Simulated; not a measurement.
# ZnS: a line through a two-coordinate scan

Aim: follow the energy of ZnS (P6_3mc, No. 186; 4 atoms in the cell) along one coordinate, c/a of the conventional cell, with the other held at volume per atom = 21.39 Å³.

Method: DFT PBE, scalar-relativistic, plane waves, PAW.

## 1. The system as given

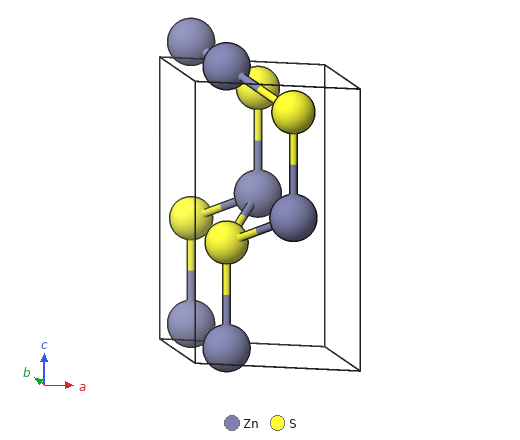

Start, viewed slightly off an axis; zinc blue, sulfur yellow. 1×2×1 cells are drawn. Atoms on the faces are drawn again on the opposite ones.

As a file:

```cif
data_structure
_symmetry_space_group_name_H-M 'P 1'
_symmetry_Int_Tables_number 1
_cell_length_a 3.8456
_cell_length_b 3.8456
_cell_length_c 6.3037
_cell_angle_alpha 90.000
_cell_angle_beta 90.000
_cell_angle_gamma 120.000
_cell_volume 80.73
loop_
_atom_site_label
_atom_site_type_symbol
_atom_site_fract_x
_atom_site_fract_y
_atom_site_fract_z
_atom_site_occupancy
Zn1 Zn 0.33333 0.66667 0.00520 1
Zn2 Zn 0.66667 0.33333 0.50520 1
S1 S 0.33333 0.66667 0.37980 1
S2 S 0.66667 0.33333 0.87980 1
```

This cell was relaxed beforehand with the same method: volume 20.18 Å³/atom, gap on the mesh 2.08 eV.

## 2. The scan

The energy is mapped over volume and the cell's shape.

- volume per atom: 5 values from 17.76 to 22.61 Å³
- c/a of the conventional cell: 5 values from 1.367 to 1.966

Nothing else is relaxed (fractional coordinates fixed). Energies count from the relaxed crystal. Points are written as (first, second).

## 3. Grid point (21.39 Å³, 1.367)

Contents of input.yaml:

```yaml
crystal:
  lattice:
    - [4.1661724084, 0.0, 0.0]
    - [-2.0830862042, 3.6080111422, 0.0]
    - [0.0, 0.0, 5.693074596]
  atoms:
    - { symbol: Zn, position: [0.3333333333, 0.6666666667, 0.0052003725] }
    - { symbol: Zn, position: [0.6666666667, 0.3333333333, 0.5052003725] }
    - { symbol: S, position: [0.3333333333, 0.6666666667, 0.3797996275] }
    - { symbol: S, position: [0.6666666667, 0.3333333333, 0.8797996275] }
basis:
  ecutwfc: 520.0
kpoints:
  mp_grid: { grid: [9, 9, 6] }
hamiltonian:
  xc: pbe
scf:
  occupations: { method: gaussian, width: 0.05 }
output:
  forces: true
  stress: true
  eigenvalues: true
```

Launch:

```bash
$ dft run input.yaml --threads 1 --pin off --max-ram 2048MiB --backend cpu --events-out ev --progress --plain --runs-dir out
```

Standard output, shortened:

```text
Warning: RAYON_NUM_THREADS=1 ignored (pool sized by the plan → 1); use --threads N
[...]
Pseudopotentials: kind: paw
Pseudopotential: Zn, paw, valence charge 12, recommended cutoff 420 eV (normal), Zn.paw
Pseudopotential: S, paw, valence charge 6, recommended cutoff 420 eV (normal), S.paw
Functional definition: PBE
[...]
Crystal: 4 atoms, lattice volume = 85.576 Å³
Basis set: ecut = 520 eV, 2307 PW (Γ), exchange–correlation on 64×64×90 points (8 copies of the dense FFT grid, shifted against one another)
Bands: 22, of which v1, the nominal top of the filled ones, is band 18 counted from 1 (17 counted from 0)
Symmetry: 12 space group operations
Space group: P63mc (ITA 186), of the structure as read, at distance tolerance 4.4e-5 Å
k-points: 48 of 486 (time reversal used)
[...]
SCF iter   1: F=—  HF=-8444.676999 eV  |F-HF|=—  |Δ(HF+E_count)|=         —  Δρ=9.61e-4  dr2=3.98e-4  ethr=1.77e-3  ⟨swp⟩=6.3  Hψ=5246  notcnv=0
[...]
SCF iter   7: F=-8444.677424 eV  HF=-8444.677424 eV  |F-HF|=2.63e-8  |Δ(HF+E_count)|=   3.59e-7  Δρ=4.42e-6  dr2=1.37e-8  ethr=2.78e-10  ⟨swp⟩=5.7  Hψ=4906  notcnv=0
[...]
SCF converged after 7 iterations
Free energy (F): -8444.677424 eV
[...]
E sigma→0 (E₀):  -8444.677424 eV
Fermi energy:    5.686809 eV
[...]
--- Forces (eV/Å), atoms counted from 1 ---
  atom   1  Zn    -0.00000000    -0.00000000    -1.70295401
  atom   2  Zn     0.00000000     0.00000000    -1.70295401
  atom   3  S      0.00000000    -0.00000000     1.70296520
  atom   4  S     -0.00000000     0.00000000     1.70296520
[...]
--- Stress (GPa, compression-positive) ---
       -7.691866       0.000000       0.000000
        0.000000      -7.691866       0.000000
        0.000000       0.000000      16.878945
  P = ⅓ Tr σ = 0.4984 GPa (4.984 kbar)
--- Band table (eV; the first three rows and the last of 48) ---
  k-point 0: bands = ["-7.9418", "-6.8016", "-1.4622", "-1.3052", "-1.3052", "-1.1655", "-1.1655", "-1.0112", "-1.0112", "-0.9407", "-0.9407", "-0.7676", "0.0530", "3.3989", "3.3989", "4.7218", "4.7218", "4.7703", "6.6033", "6.6666", "10.4972", "10.4972"]
[...]
```

It took 10 s on 1 thread of Arm Neoverse V2, shared host; peak memory 0.37 GiB.

On the map this point reads 196 meV/atom.

## 4. Grid point (21.39 Å³, 1.497)

input.yaml: that of step 3 with these lines changed.

```diff
@@ -2,5 +2,5 @@
   lattice:
-    - [4.1661724084, 0.0, 0.0]
-    - [-2.0830862042, 3.6080111422, 0.0]
-    - [0.0, 0.0, 5.693074596]
+    - [4.0416825332, 0.0, 0.0]
+    - [-2.0208412666, 3.5001997478, 0.0]
+    - [0.0, 0.0, 6.0491862475]
   atoms:
```

Launch:

```bash
$ dft run input.yaml --threads 1 --pin off --max-ram 2048MiB --backend cpu --events-out ev --progress --plain --runs-dir out
```

Standard output, shortened:

```text
Warning: RAYON_NUM_THREADS=1 ignored (pool sized by the plan → 1); use --threads N
[...]
[... 4 set-up lines as earlier in the session ...]
[...]
Crystal: 4 atoms, lattice volume = 85.576 Å³
Basis set: ecut = 520 eV, 2285 PW (Γ), exchange–correlation on 64×64×90 points (8 copies of the dense FFT grid, shifted against one another)
Bands: 22, of which v1, the nominal top of the filled ones, is band 18 counted from 1 (17 counted from 0)
[... 2 set-up lines as earlier in the session ...]
k-points: 48 of 486 (time reversal used)
[...]
SCF converged after 7 iterations
Free energy (F): -8445.240721 eV
[...]
E sigma→0 (E₀):  -8445.240721 eV
Fermi energy:    5.729198 eV
[...]
--- Forces (eV/Å), atoms counted from 1 ---
  atom   1  Zn     0.00000000    -0.00000000    -0.55231019
  atom   2  Zn     0.00000000     0.00000000    -0.55231019
  atom   3  S     -0.00000000    -0.00000000     0.55231177
  atom   4  S      0.00000000     0.00000000     0.55231177
[...]
--- Stress (GPa, compression-positive) ---
       -6.147668       0.000000      -0.000000
        0.000000      -6.147668       0.000000
       -0.000000       0.000000       4.594038
  P = ⅓ Tr σ = -2.5671 GPa (-25.671 kbar)
--- Band table (eV; the first three rows and the last of 48) ---
  k-point 0: bands = ["-7.8623", "-6.8885", "-1.3281", "-1.2463", "-1.2463", "-1.1506", "-1.1506", "-0.9265", "-0.9265", "-0.8504", "-0.8504", "-0.6795", "-0.0231", "3.7016", "3.7016", "4.7349", "4.7349", "4.8183", "6.6401", "7.1796", "10.7793", "10.7793"]
[...]
```

Wall time 9.9 s (1 thread of Arm Neoverse V2, shared host); peak memory 0.37 GiB.

On the map this point reads 56 meV/atom.

## 5. Grid point (21.39 Å³, 1.639)

input.yaml: that of step 4 with these lines changed.

```diff
@@ -2,5 +2,5 @@
   lattice:
-    - [4.0416825332, 0.0, 0.0]
-    - [-2.0208412666, 3.5001997478, 0.0]
-    - [0.0, 0.0, 6.0491862475]
+    - [3.9209790444, 0.0, 0.0]
+    - [-1.9604895222, 3.3956674601, 0.0]
+    - [0.0, 0.0, 6.4273553084]
   atoms:
@@ -22 +22,5 @@
   eigenvalues: true
+  write_density: true
+  write_potential: true
+  elf: true
+  volumetric_format: npy
```

Launch:

```bash
$ dft run input.yaml --threads 1 --pin off --max-ram 2048MiB --backend cpu --events-out ev --progress --plain --runs-dir out
```

Standard output, shortened:

```text
Warning: RAYON_NUM_THREADS=1 ignored (pool sized by the plan → 1); use --threads N
[...]
[... 4 set-up lines as earlier in the session ...]
[...]
Crystal: 4 atoms, lattice volume = 85.576 Å³
Basis set: ecut = 520 eV, 2297 PW (Γ), exchange–correlation on 60×60×96 points (8 copies of the dense FFT grid, shifted against one another)
Bands: 22, of which v1, the nominal top of the filled ones, is band 18 counted from 1 (17 counted from 0)
[... 2 set-up lines as earlier in the session ...]
k-points: 48 of 486 (time reversal used)
[...]
SCF converged after 7 iterations
Free energy (F): -8445.406737 eV
[...]
E sigma→0 (E₀):  -8445.406737 eV
Fermi energy:    5.709188 eV
[...]
--- Forces (eV/Å), atoms counted from 1 ---
  atom   1  Zn    -0.00000000    -0.00000000    -0.01001879
  atom   2  Zn     0.00000000     0.00000000    -0.01001879
  atom   3  S     -0.00000000    -0.00000000     0.01001457
  atom   4  S     -0.00000000     0.00000000     0.01001457
[...]
--- Stress (GPa, compression-positive) ---
       -3.535983      -0.000000       0.000000
        0.000000      -3.535983       0.000000
        0.000000      -0.000000      -3.561849
  P = ⅓ Tr σ = -3.5446 GPa (-35.446 kbar)
--- Band table (eV; the first three rows and the last of 48) ---
  k-point 0: bands = ["-7.8363", "-7.0461", "-1.2657", "-1.2559", "-1.2559", "-1.1866", "-1.1866", "-0.8937", "-0.8937", "-0.8324", "-0.8324", "-0.6924", "-0.0062", "4.0188", "4.0188", "4.7301", "4.7955", "4.7955", "6.6219", "7.7375", "11.1296", "11.1296"]
[...]
```

Run time: 14 s. Hardware: 1 thread of Arm Neoverse V2, shared host; peak memory 0.37 GiB.

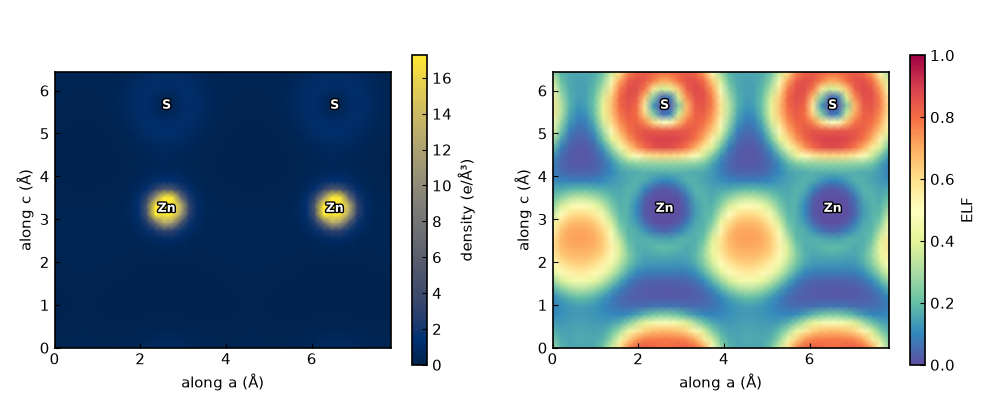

Density (left) and ELF (right) in the ac plane at y = 0.333 (fractional), which holds Zn and S. Only atoms in the plane are labelled; the density scale stops at 17.26 e/Å³. Both are smooth pseudo-fields of the valence electrons: close to the nuclei they are not physical.

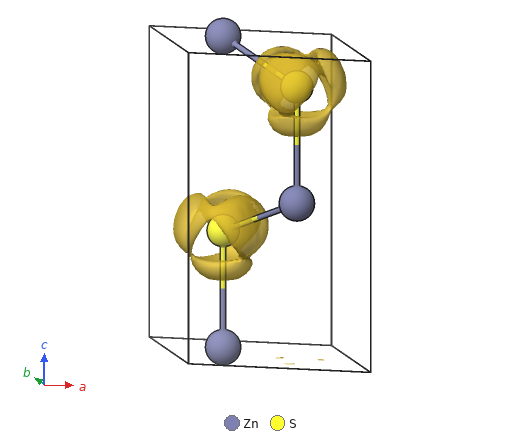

Surface of ELF = 0.84, a little under the main maxima, drawn in one cell.

Maxima of ELF outside the ion cores: 0.90 on the S–Zn line, 0.8 Å from S.

Energy on the map's scale: 14 meV/atom.

## 6. The run at (21.39 Å³, 1.795)

input.yaml: that of step 5 with these lines changed.

```diff
@@ -2,5 +2,5 @@
   lattice:
-    - [3.9209790444, 0.0, 0.0]
-    - [-1.9604895222, 3.3956674601, 0.0]
-    - [0.0, 0.0, 6.4273553084]
+    - [3.8038207519, 0.0, 0.0]
+    - [-1.9019103759, 3.2942054026, 0.0]
+    - [0.0, 0.0, 6.829379778]
   atoms:
@@ -22,5 +22 @@
   eigenvalues: true
-  write_density: true
-  write_potential: true
-  elf: true
-  volumetric_format: npy
```

Launch:

```bash
$ dft run input.yaml --threads 1 --pin off --max-ram 2048MiB --backend cpu --events-out ev --progress --plain --runs-dir out
```

Standard output, shortened:

```text
Warning: RAYON_NUM_THREADS=1 ignored (pool sized by the plan → 1); use --threads N
[...]
[... 4 set-up lines as earlier in the session ...]
[...]
Crystal: 4 atoms, lattice volume = 85.576 Å³
Basis set: ecut = 520 eV, 2311 PW (Γ), exchange–correlation on 60×60×108 points (8 copies of the dense FFT grid, shifted against one another)
Bands: 22, of which v1, the nominal top of the filled ones, is band 18 counted from 1 (17 counted from 0)
[... 2 set-up lines as earlier in the session ...]
k-points: 48 of 486 (time reversal used)
[...]
SCF converged after 7 iterations
Free energy (F): -8445.265460 eV
[...]
E sigma→0 (E₀):  -8445.265460 eV
Fermi energy:    5.707111 eV
[...]
--- Forces (eV/Å), atoms counted from 1 ---
  atom   1  Zn    -0.00000000    -0.00000000     0.14430391
  atom   2  Zn     0.00000000     0.00000000     0.14430391
  atom   3  S      0.00000000    -0.00000000    -0.14431551
  atom   4  S     -0.00000000     0.00000000    -0.14431551
[...]
--- Stress (GPa, compression-positive) ---
       -0.024812      -0.000000       0.000000
       -0.000000      -0.024812      -0.000000
       -0.000000       0.000000      -8.364595
  P = ⅓ Tr σ = -2.8047 GPa (-28.047 kbar)
--- Band table (eV; the first three rows and the last of 48) ---
  k-point 0: bands = ["-7.8536", "-7.2400", "-1.3007", "-1.3007", "-1.2567", "-1.2503", "-1.2503", "-0.9007", "-0.9007", "-0.8583", "-0.8583", "-0.7993", "0.0836", "4.3510", "4.3510", "4.4792", "4.9128", "4.9128", "6.5003", "8.3310", "10.7507", "11.5375"]
[...]
```

Wall time 9.8 s (1 thread of Arm Neoverse V2, shared host); peak memory 0.37 GiB.

Energy on the map's scale: 49 meV/atom.

## 7. Grid point (21.39 Å³, 1.966)

input.yaml: that of step 6 with these lines changed.

```diff
@@ -2,5 +2,5 @@
   lattice:
-    - [3.8038207519, 0.0, 0.0]
-    - [-1.9019103759, 3.2942054026, 0.0]
-    - [0.0, 0.0, 6.829379778]
+    - [3.6901993542, 0.0, 0.0]
+    - [-1.8450996771, 3.1958063858, 0.0]
+    - [0.0, 0.0, 7.2564080102]
   atoms:
```

Launch:

```bash
$ dft run input.yaml --threads 1 --pin off --max-ram 2048MiB --backend cpu --events-out ev --progress --plain --runs-dir out
```

Standard output, shortened:

```text
Warning: RAYON_NUM_THREADS=1 ignored (pool sized by the plan → 1); use --threads N
[...]
[... 4 set-up lines as earlier in the session ...]
[...]
Crystal: 4 atoms, lattice volume = 85.576 Å³
Basis set: ecut = 520 eV, 2283 PW (Γ), exchange–correlation on 60×60×108 points (8 copies of the dense FFT grid, shifted against one another)
Bands: 22, of which v1, the nominal top of the filled ones, is band 18 counted from 1 (17 counted from 0)
[... 2 set-up lines as earlier in the session ...]
k-points: 48 of 486 (time reversal used)
[...]
SCF converged after 7 iterations
Free energy (F): -8444.885660 eV
[...]
E sigma→0 (E₀):  -8444.885660 eV
Fermi energy:    5.674191 eV
[...]
--- Forces (eV/Å), atoms counted from 1 ---
  atom   1  Zn     0.00000000    -0.00000000     0.08191154
  atom   2  Zn     0.00000000     0.00000000     0.08191154
  atom   3  S      0.00000000    -0.00000000    -0.08194740
  atom   4  S     -0.00000000     0.00000000    -0.08194740
[...]
--- Stress (GPa, compression-positive) ---
        4.226330       0.000000       0.000000
        0.000000       4.226330      -0.000000
        0.000000       0.000000     -10.638114
  P = ⅓ Tr σ = -0.7285 GPa (-7.285 kbar)
--- Band table (eV; the first three rows and the last of 48) ---
  k-point 0: bands = ["-7.9036", "-7.4445", "-1.3572", "-1.3572", "-1.3220", "-1.3220", "-1.2847", "-0.9489", "-0.9312", "-0.9312", "-0.9047", "-0.9047", "0.1890", "4.0801", "4.7019", "4.7019", "5.0928", "5.0928", "6.2541", "8.9453", "10.5519", "11.9961"]
[...]
```

Wall time 8.8 s (1 thread of Arm Neoverse V2, shared host); peak memory 0.37 GiB.

On the map this point reads 144 meV/atom.

## 8. The line in numbers

| c/a of the conventional cell | step | energy (meV/atom) | slope (meV/atom per unit) | pressure (GPa) | band gap on the k-mesh (eV) | largest force on an atom (eV/Å) |
| --- | --- | --- | --- | --- | --- | --- |
| 1.367 | 3 | 196 | −1601 | 0.50 | 1.83 | 1.70 |
| 1.497 | 4 | 56 | −639 | −2.57 | 1.82 | 0.55 |
| 1.639 | 5 | 14 | 1 | −3.54 | 1.83 | 0.01 |
| 1.795 | 6 | 49 | 414 | −2.81 | 1.59 | 0.14 |
| 1.966 | 7 | 144 | 673 | −0.73 | 1.16 | 0.08 |

Energies count from the relaxed crystal. Slopes come from the forces and the stress, not from differences of energies.

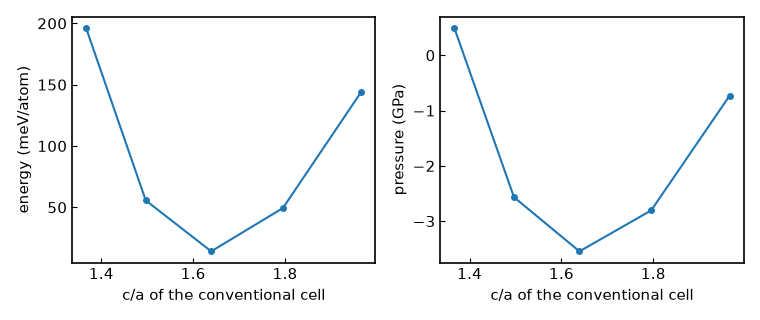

Energy and pressure along the line.

The lowest point of the line is at 1.639, 14 meV/atom from the zero. A fit to energies and slopes at the lowest point and its two neighbours puts the minimum at 1.6386, with a curvature of about 3400 meV/atom per (unit)². The highest point, at 1.367, lies 182 meV/atom above the lowest. This is one cut through a surface in two coordinates; the map's lowest point lies off it. A rigid map gives upper bounds: relaxing the other coordinates can only lower a point.
